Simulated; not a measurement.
# The substitutional impurity N_O in MgO (Fm-3m) at charge −1

Wanted: the geometry of N_O at charge −1 in MgO (Fm-3m), and the states that it brings. We take a cell of 54 host atoms with 1 O taken out and 1 N put in.

Main program and level: unnamed code; plane-wave PAW DFT, r2SCAN; relaxation and single points of a defect supercell at fixed charge in a uniform background.

### Step 1. Starting point

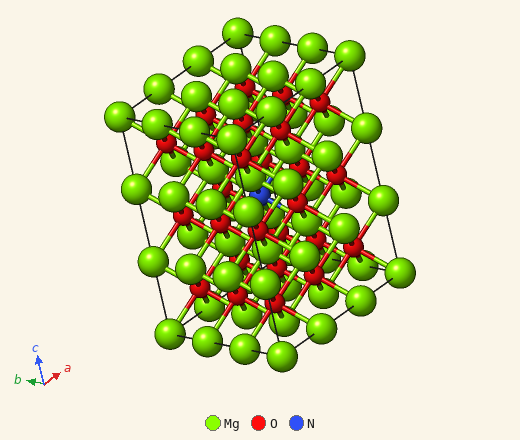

The cell as given, slightly off an axis (magnesium green, oxygen red, nitrogen blue). Bonds to atoms that aren't drawn are left out. Some periodic images of atoms are drawn too.

The cell holds 54 atoms: 27 Mg, 26 O and 1 N. Cell: a = 8.925 Å, b = 8.925 Å, c = 8.925 Å, α = 60.0°, β = 60.0°, γ = 60.0°. It derives from MgO (space group Fm-3m). Nearest the centre at fractional (0.500, 0.500, 0.500): N28 at 0.00 Å, Mg51 at 2.10 Å, Mg47 at 2.10 Å, Mg35 at 2.10 Å, Mg45 at 2.10 Å, Mg29 at 2.10 Å, Mg33 at 2.10 Å, O30 at 2.98 Å. The cell carries charge −1.

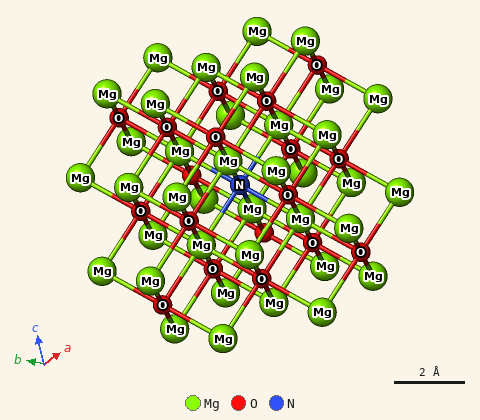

The atoms within 5 Å of the centre.

Coordinates:

```xyz
54
Lattice="0.0000 6.3112 6.3112 6.3112 0.0000 6.3112 6.3112 6.3112 0.0000" Properties=species:S:1:pos:R:3 pbc="T T T"
Mg    0.0000    0.0000    0.0000
O     2.1037    2.1037    2.1037
Mg    2.1037    2.1037    0.0000
O     4.2075    4.2075    2.1037
Mg    4.2075    4.2075    0.0000
O     6.3112    6.3112    2.1037
Mg    2.1037    0.0000    2.1037
O     4.2075    2.1037    4.2075
Mg    4.2075    2.1037    2.1037
O     6.3112    4.2075    4.2075
Mg    6.3112    4.2075    2.1037
O     8.4150    6.3112    4.2075
Mg    4.2075    0.0000    4.2075
O     6.3112    2.1037    6.3112
Mg    6.3112    2.1037    4.2075
O     8.4150    4.2075    6.3112
Mg    8.4150    4.2075    4.2075
O    10.5187    6.3112    6.3112
Mg    0.0000    2.1037    2.1037
O     2.1037    4.2075    4.2075
Mg    2.1037    4.2075    2.1037
O     4.2075    6.3112    4.2075
Mg    4.2075    6.3112    2.1037
O     6.3112    8.4150    4.2075
Mg    2.1037    2.1037    4.2075
O     4.2075    4.2075    6.3112
Mg    4.2075    4.2075    4.2075
N     6.3112    6.3112    6.3112
Mg    6.3112    6.3112    4.2075
O     8.4150    8.4150    6.3112
Mg    4.2075    2.1037    6.3112
O     6.3112    4.2075    8.4150
Mg    6.3112    4.2075    6.3112
O     8.4150    6.3112    8.4150
Mg    8.4150    6.3112    6.3112
O    10.5187    8.4150    8.4150
Mg    0.0000    4.2075    4.2075
O     2.1037    6.3112    6.3112
Mg    2.1037    6.3112    4.2075
O     4.2075    8.4150    6.3112
Mg    4.2075    8.4150    4.2075
O     6.3112   10.5187    6.3112
Mg    2.1037    4.2075    6.3112
O     4.2075    6.3112    8.4150
Mg    4.2075    6.3112    6.3112
O     6.3112    8.4150    8.4150
Mg    6.3112    8.4150    6.3112
O     8.4150   10.5187    8.4150
Mg    4.2075    4.2075    8.4150
O     6.3112    6.3112   10.5187
Mg    6.3112    6.3112    8.4150
O     8.4150    8.4150   10.5187
Mg    8.4150    8.4150    8.4150
O    10.5187   10.5187   10.5187
```

Known beforehand: the electronic dielectric constant, 3.24, and the static one, 10.37, from a response run on this crystal (DFPT, PBEsol) at that run's own cell.

The cell's shortest repeat is 8.9 Å.

### Step 2. Relaxing the atoms, r2SCAN

Random displacements of about 0.05 Å break the site symmetry at the start, so that the relaxation can reach a distorted minimum if there is one. Forces are taken at one point at (¼, ¼, ¼). The cell holds 1 electron more than the neutral one, with a uniform background that keeps it neutral on the whole.

Input file qm1.relax/input.yaml:

```yaml
crystal:
  lattice:
    - [0.0, 2.10374764, 2.10374764]
    - [2.10374764, 0.0, 2.10374764]
    - [2.10374764, 2.10374764, 0.0]
  atoms:
    - { symbol: Mg, position: [0.0, 0.0, 0.0] }
    - { symbol: O, position: [0.5, 0.5, 0.5] }
  supercell: [3, 3, 3]
  defects: [{ substitution: { at: 27, symbol: "N" } }]
total_charge: -1
basis:
  ecutwfc: 500
  xc_grid: 2
hamiltonian:
  xc: r2scan
  pseudopotentials: { kind: paw, paw: { folder: soft_1 } }
kpoints:
  mp_grid: { grid: [1, 1, 1], shift: [0.25, 0.25, 0.25] }
scf:
  occupations: { method: fixed }
  max_iter: 100
output:
  forces: true
  charged_corrections: { epsilon: 3.24, static_epsilon: 10.37 }
relax:
  f_tol: 0.02
  max_steps: 80
  random_displacement: { amplitude: 0.05, seed: 7894 }
checkpoint:
  write: "../qm1.relax.run"
  compress: false
  write_wavefunctions: true
  write_every: 100000
```

Run with:

```sh
dft run input.yaml --threads 4 --pin off --max-ram 7536MiB --backend cpu --events-out ev --progress --plain --runs-dir out
```

Numbers of over 12 decimals in the logs are rounded to 6 here.

The program printed:

```text
[... repeated set-up lines and file paths are left out, and long positions are rounded to six places ...]
Engine: dft, x86_64-unknown-linux-gnu
Pseudopotentials: kind: paw
Pseudopotential: Mg, paw, valence charge 10, recommended cutoff 500 eV (meta_gga), soft_1/Mg.paw
Pseudopotential: O, paw, valence charge 6, recommended cutoff 500 eV (meta_gga), soft_1/O.paw
Pseudopotential: N, paw, valence charge 5, recommended cutoff 500 eV (meta_gga), soft_1/N.paw
Functional definition: r2SCAN
  parameter k0 = 0.174
  parameter k1 = 0.065
  parameter a1 = 4.9479
  exchange = r2scan_x(k0 = k0, k1 = k1, a1 = a1)
  correlation = r2scan_c
Crystal: 54 atoms, lattice volume = 502.776 Å³
Basis set: ecut = 500 eV, 12675 PW (Γ), exchange–correlation on 144×144×144 points (8 copies of the dense FFT grid, shifted against one another)
Bands: 270, of which v1, the nominal top of the filled ones, is band 216 counted from 1 (215 counted from 0)
Symmetry: 1 space group operations
k-points: 1
Non-local potential: Mg, projectors of the file, l = 0: 3, l = 1: 2, l = 2: 1
Non-local potential: O, projectors of the file, l = 0: 2, l = 1: 2, l = 2: 1
Non-local potential: N, projectors of the file, l = 0: 2, l = 1: 2, l = 2: 1
PAW form: soft (Blöchl's): semilocal exchange-correlation on the pseudo side does not see the compensation charge
PAW frozen core: Mg, regenerated for the run's functional (the file was generated under x = pbe(κ = 0.804, μ = 0.219515), c = pbe(β = 0.066725))
PAW frozen core: O, regenerated for the run's functional (the file was generated under x = pbe(κ = 0.804, μ = 0.219515), c = pbe(β = 0.066725))
PAW frozen core: N, regenerated for the run's functional (the file was generated under x = pbe(κ = 0.804, μ = 0.219515), c = pbe(β = 0.066725))
PAW one-centre angular grid: Mg, 302 points (default); XC on 224 Gauss nodes
PAW one-centre angular grid: O, 302 points (default); XC on 160 Gauss nodes
PAW one-centre angular grid: N, 302 points (default); XC on 160 Gauss nodes
Initial density: superposition of atomic densities (chi_scale 0.1, normalization cell, long waves kept (reshape's long-wave potential 0.16 eV rms))
Initial wavefunctions: pseudopotential atomic-orbital guess
Functional: x = r2scan, c = r2scan; τ floored in thin density (d = 2e-4 eV/Å³)
SCF iter   1: F=—  HF=-67248.103079 eV  |F-HF|=—  |Δ(HF+E_count)|=         —  Δρ=8.02e-2  dr2=2.60e1  dr2_τ=2.49e0  ethr=3.10e-3  ⟨swp⟩=5.0  Hψ=773  notcnv=0  defer=52
preconditioner: auto → Resta (q_TF=auto, 2.660 Å⁻¹)  ε∞=3.0  [insulator: Δε(μ)=5.373 eV  Ē_g=17.128 eV  n_scr=168 (ndim 8)  ℏωp=24.3 eV  f_vac=0.000  ε∞_Penn≈3.0]
SCF iter   2: F=—  HF=-67252.850919 eV  |F-HF|=—  |Δ(HF+E_count)|=    4.75e0  Δρ=3.94e-2  dr2=5.93e0  dr2_τ=4.43e-1  ethr=3.10e-3  ⟨swp⟩=2.0  Hψ=486  notcnv=0  defer=46
SCF iter   3: F=—  HF=-67255.712937 eV  |F-HF|=—  |Δ(HF+E_count)|=    2.86e0  Δρ=1.32e-2  dr2=6.58e-1  dr2_τ=1.08e-1  ethr=1.37e-3  ⟨swp⟩=3.0  Hψ=479  notcnv=0  defer=52
SCF iter   4: F=—  HF=-67256.036376 eV  |F-HF|=—  |Δ(HF+E_count)|=   3.23e-1  Δρ=3.43e-3  dr2=5.18e-2  dr2_τ=6.46e-3  ethr=1.52e-4  ⟨swp⟩=3.0  Hψ=373  notcnv=0  defer=52
SCF iter   5: F=—  HF=-67256.044843 eV  |F-HF|=—  |Δ(HF+E_count)|=   8.47e-3  Δρ=9.70e-4  dr2=2.92e-3  dr2_τ=3.02e-4  ethr=1.20e-5  ⟨swp⟩=2.0  Hψ=384  notcnv=0  defer=52
SCF iter   6: F=—  HF=-67256.047922 eV  |F-HF|=—  |Δ(HF+E_count)|=   3.08e-3  Δρ=4.33e-4  dr2=6.11e-4  dr2_τ=8.70e-5  ethr=6.75e-7  ⟨swp⟩=2.0  Hψ=349  notcnv=0  defer=52
SCF iter   7: F=—  HF=-67256.047867 eV  |F-HF|=—  |Δ(HF+E_count)|=   5.45e-5  Δρ=7.48e-5  dr2=1.70e-5  dr2_τ=2.21e-6  ethr=1.41e-7  ⟨swp⟩=2.0  Hψ=333  notcnv=0  defer=52
SCF iter   8: F=-67256.047876 eV  HF=-67256.047877 eV  |F-HF|=3.64e-7  |Δ(HF+E_count)|=   9.49e-6  Δρ=2.00e-5  dr2=1.48e-6  dr2_τ=1.99e-7  ethr=2.31e-9  ⟨swp⟩=4.0  Hψ=708  notcnv=0
SCF 1 converged in 8 iterations: F = -67256.047876 eV  dr2 = 1.48e-6
  greatest PAW one-centre occupation: 1.000 electrons in one spin orbital (limit 2), on the Mg atom at site 22 (counted from 0), in its partial waves of l = 0
relax step   1: F+E_penalty+E_count = -67256.04787630 eV  Δ(F+E_penalty+E_count) = +0.000e0 eV  max|allowed force component| = 1.442e0 eV/Å  Δτ_max = 0.0000 Å  (8 SCF iters, dr2 threshold 1.00e-5 eV, accepted)
[... the SCF cycles and remarks between the steps are left out from here to the last step ...]
relax step   2: F+E_penalty+E_count = -67256.80501269 eV  Δ(F+E_penalty+E_count) = -7.571e-1 eV  max|allowed force component| = 6.231e-1 eV/Å  Δτ_max = 0.0573 Å  (6 SCF iters, dr2 threshold 1.00e-4 eV, accepted)
relax step   3: F+E_penalty+E_count = -67257.11971521 eV  Δ(F+E_penalty+E_count) = -3.147e-1 eV  max|allowed force component| = 1.276e-2 eV/Å  Δτ_max = 0.0525 Å  (6 SCF iters, dr2 threshold 2.43e-5 eV, accepted)
iter 1 solved again at ethr=5.08e-10 eV; its pass at ethr=3.10e-3 eV (dr2=2.19e-6 eV) is discarded
SCF iter   1: F=—  HF=-67257.119716 eV  |F-HF|=—  |Δ(HF+E_count)|=         —  Δρ=2.73e-5  dr2=2.20e-6  dr2_τ=3.18e-7  ethr=5.08e-10  ⟨swp⟩=1.0  Hψ=656  notcnv=0  defer=45
SCF iter   2: F=—  HF=-67257.119716 eV  |F-HF|=—  |Δ(HF+E_count)|=   6.26e-8  Δρ=8.92e-6  dr2=1.88e-7  dr2_τ=5.59e-8  ethr=5.08e-10  ⟨swp⟩=2.0  Hψ=333  notcnv=0  defer=45
SCF iter   3: F=-67257.119716 eV  HF=-67257.119716 eV  |F-HF|=6.02e-8  |Δ(HF+E_count)|=   1.58e-7  Δρ=4.55e-6  dr2=5.58e-8  dr2_τ=5.90e-9  ethr=2.31e-11  ⟨swp⟩=3.0  Hψ=706  notcnv=0
SCF 4 converged in 3 iterations: F = -67257.119716 eV  dr2 = 5.58e-8
relax step   4: F+E_penalty+E_count = -67257.11971619 eV  Δ(F+E_penalty+E_count) = -9.759e-7 eV  max|allowed force component| = 1.271e-2 eV/Å  Δτ_max = 0.0000 Å  (3 SCF iters, accepted)
NSCF: frozen V_eff on 1 k-points
the band table was solved once a step of the walk had ended and its energy, with any forces and stress, was formed, with the checks that follow a solve (1102 applications of the Hamiltonian). They found nothing against the state; [...]
iter 1 solved again at ethr=1.29e-11 eV; its pass at ethr=3.10e-3 eV (dr2=5.57e-8 eV) is discarded
SCF iter   1: F=—  HF=-67257.119716 eV  |F-HF|=—  |Δ(HF+E_count)|=         —  Δρ=4.55e-6  dr2=5.58e-8  dr2_τ=5.89e-9  ethr=1.29e-11  ⟨swp⟩=1.0  Hψ=751  notcnv=0
SCF iter   2: F=-67257.119716 eV  HF=-67257.119716 eV  |F-HF|=2.24e-8  |Δ(HF+E_count)|=   4.39e-8  Δρ=2.65e-6  dr2=2.12e-8  dr2_τ=1.80e-9  ethr=1.29e-11  ⟨swp⟩=3.0  Hψ=648  notcnv=0
SCF 5 converged in 2 iterations: F = -67257.119716 eV  dr2 = 2.12e-8
NSCF: frozen V_eff on 1 k-points
the band table was solved once a step of the walk had ended and its energy, with any forces and stress, was formed, with the checks that follow a solve (780 applications of the Hamiltonian). They found nothing against the state; [...]
SCF converged after 2 iterations
Free energy (F): -67257.119716 eV
Harris-Foulkes:  -67257.119716 eV  (|F-HF|=2.24e-8)
Internal energy: -67257.119716 eV  (E = F + TS)
E sigma→0 (E₀):  -67257.119716 eV
Fermi energy:    9.244297 eV
--- Per-component energies (eV) ---
  E_band       = -8419.402241
  E_kinetic    = 6580.818775
  E_local      = -45629.875797  (includes V_loc(G=0)·N_el)
  E_nonlocal   = 6645.292681
  E_hartree    = 15166.083246
  E_xc         = -2663.217416
  E_vxc        = -3834.178226  (∫ρ·V_xc dr)
  E_paw        = -12633.195496  (= ΣΔE_a)
  E_vpaw       = -2757.446508  (= ΣTr[D̂ρ^β])
  E_aug_tail   = 0.007559  (compensation charges beyond the density's cutoff)
  E_vtau       = 243.812654  (kinetic-family band-sum trace: ∫τ·v_τ [+ j·A + Jᵃ·Aᵃ] dr)
  E_ewald      = -34721.465616
  E_core_change = -1.567652  (= ΣΔE_core)
  E_smearing   = -0.000000  (= −TS)
  E_closure    = 0.000000  (closes the sum)
  E_deformation_potential = -18.359847  (in the stress; not in F)
  Σ components = -67257.119716   (vs F -67257.119716, Δ=0.00e0)
--- Forces (eV/Å), atoms counted from 1 ---
  atom   1  Mg     0.00232166     0.00165437    -0.00186618
  atom   2  O      0.00167228    -0.00366646     0.00214120
  [... 9 atoms left out ...]
  atom  12  O      0.00893524     0.00056938    -0.00837756
  [... 15 atoms left out ...]
  atom  28  N     -0.00221211     0.00377232     0.00449866
  atom  29  Mg     0.00263203    -0.00014663     0.00228616
  atom  30  O      0.00359387     0.00635549     0.00180572
  [... 1 atom left out ...]
  atom  32  O      0.00309623     0.00246947     0.00974092
  atom  33  Mg     0.00122512     0.00266579    -0.00206731
  [... 1 atom left out ...]
  atom  35  Mg    -0.00569036    -0.00788075     0.00157529
  [... 9 atoms left out ...]
  atom  45  Mg    -0.00052446     0.00744930    -0.00133422
  [... 1 atom left out ...]
  atom  47  Mg     0.00253866    -0.00199146    -0.00328475
  [... 3 atoms left out ...]
  atom  51  Mg    -0.00648005    -0.00160888    -0.01025994
  [... 3 atoms left out ...]
  max |Σ_I F_I| component: 1.87e-2 eV/Å
--- Charged-cell corrections in eV (Makov–Payne, q = -1.000 e, ε = 10.370) ---
  F (periodic)     = -67257.119716  (uncorrected; the corrections below are reported, never added to it)
  E_corr1          = +0.252188  (monopole, q²α_M/2εL)
  F Makov-Payne    = -67256.867528  (F + E_corr1; no measured alignment; for a localised charge, not one spread in a band: unchecked)
  no potential alignment in this run, which stands beside a crystal: run the host's input off dft write-host-input, and read the two finished runs by dft place-levels (neither reads a slab, a wire or a sheet, whose cell leaves a vacuum)
--- Band table (eV) ---
  k-point 0: bands = ["-67.4146", "-67.3806", "-67.3797", "-67.3782", [... 262 left out ...] "21.2738", "21.3251", "21.3754", "21.4668"]
--- Relaxed structure (4 steps of the walk, 4 accepted, 0 SCFs on fresh bases) ---
  F+E_penalty+E_count = -67257.11971619 eV   max|allowed force component| = 1.271e-2 eV/Å
  atoms:
    - { symbol: Mg, position: [-2.9731636448226332e-5, 0.000530, -0.000510] }
    - { symbol: O, position: [0.166694, 0.167224, 0.166329] }
    [... 9 atoms left out ...]
    - { symbol: O, position: [0.162508, 0.500507, 0.837010] }
    [... 15 atoms left out ...]
    - { symbol: N, position: [0.499918, 0.500565, 0.499521] }
    - { symbol: Mg, position: [0.337439, 0.337882, 0.662194] }
    - { symbol: O, position: [0.499935, 0.500536, 0.837043] }
    [... 1 atom left out ...]
    - { symbol: O, position: [0.499883, 0.838014, 0.161972] }
    - { symbol: Mg, position: [0.337378, 0.663223, 0.336929] }
    [... 1 atom left out ...]
    - { symbol: Mg, position: [0.337339, 0.663013, 0.662240] }
    [... 9 atoms left out ...]
    - { symbol: Mg, position: [0.662557, 0.338084, 0.336870] }
    [... 1 atom left out ...]
    - { symbol: Mg, position: [0.662592, 0.337891, 0.662043] }
    [... 3 atoms left out ...]
    - { symbol: Mg, position: [0.662513, 0.663238, 0.336897] }
    [... 3 atoms left out ...]
```

Elapsed: 57 s, on 4 threads of Intel Xeon Platinum 8259CL at 2.50GHz (Skylake/Cascade Lake), shared host; peak memory 1.5 GiB; 3.2 min of CPU time.

Step by step:

| step | energy less that of the first step (eV) | largest force component (eV/Å) |
| --- | --- | --- |
| 1 | 0.0000 | 1.4419 |
| 2 | -0.7571 | 0.6231 |
| 3 | -1.0718 | 0.0128 |
| 4 | -1.0718 | 0.0127 |

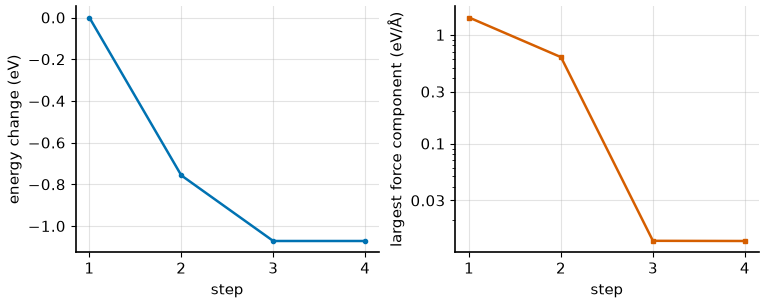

Energy and largest force along the relaxation.

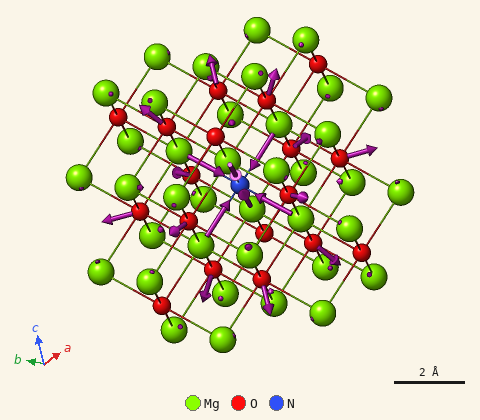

Displacements in the relaxation from the typed sites near the centre, exaggerated, the mean shift taken out; the longest in the cell stands for 0.05 Å.

The atoms that moved most (Å, from the sites as typed, ahead of the random displacement, the mean shift of all atoms taken out):

| atom | dx | dy | dz | length |
| --- | --- | --- | --- | --- |
| Mg45 | 0.052 | 0.000 | 0.001 | 0.052 |
| Mg47 | -0.001 | -0.052 | 0.000 | 0.052 |
| Mg29 | 0.000 | 0.001 | 0.052 | 0.052 |
| Mg33 | 0.001 | 0.051 | 0.001 | 0.051 |
| Mg35 | -0.051 | 0.000 | -0.001 | 0.051 |
| Mg51 | 0.001 | -0.001 | -0.051 | 0.051 |
| O22 | -0.027 | 0.000 | -0.027 | 0.038 |
| O16 | 0.026 | -0.027 | 0.000 | 0.038 |

The largest force component ends at 0.0127 eV/Å, within the tolerance of 0.02 eV/Å. The energy fell by 1.07 eV, counted from the randomly displaced start.

Neighbours of N28 at the end:

| atom | distance (Å) |
| --- | --- |
| Mg45 | 2.052 |
| Mg33 | 2.052 |
| Mg29 | 2.052 |
| Mg35 | 2.052 |
| Mg47 | 2.052 |
| Mg51 | 2.053 |
| O12 | 3.012 |
| O34 | 3.012 |
| O10 | 3.012 |
| O16 | 3.012 |
| O32 | 3.012 |
| O40 | 3.012 |
| O24 | 3.012 |
| O30 | 3.012 |
| O26 | 3.012 |
| O44 | 3.013 |

(Continued in part 2 of 2.)

[Logs are printed without paths, hosts, clocks, repeated set-up lines and the standing remarks that a program may print on its own settings, such as how far it seeks lower states.]

[Hosts, paths, dates, database ids (printed as entryN), source tags and the programs' standing remarks are cut or masked in the printed files.]

[A defect's name tells the site on which it was built; relaxed atoms can leave that site.]

[For some hosts the program warned that the k-mesh of the response run may be too coarse for force constants and the static dielectric constant; such warnings are not shown here.]
